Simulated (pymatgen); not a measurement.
# Reading strain from powder lines: RbPO₃

RbPO₃ in the orthorhombic space group Pnma, a = 4.518 Å, b = 6.098 Å and c = 12.758 Å (computed by DFT). Kinematic patterns for Cu Kα radiation (1.5418 Å), computed for this cell and for copies with all axes scaled by +1.0 % and +2.0 %.

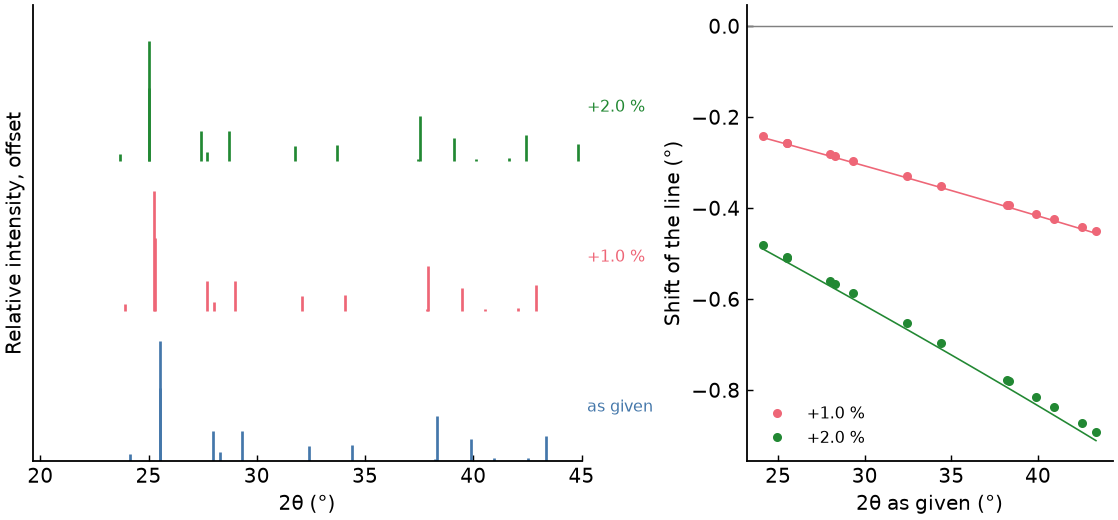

When every axis grows by 2.0 %, (102) at 24.14° moves by −0.48° and (115) at 43.34° by −0.89°. Differentiating Bragg's law gives Δ(2θ) = −2 tan θ · Δd/d (the curves on the right), so the same strain shifts lines at high angles most. That's why lattice constants are best taken from them. The structure is taken as given: this run doesn't tell whether it is the form that the compound takes at room conditions.

Measured cost of the runs behind these results (pymatgen, X-ray powder pattern, RbPO3): 3 runs, 1.3 to 1.4 s each, on 1 thread of Arm Neoverse V2, shared host.
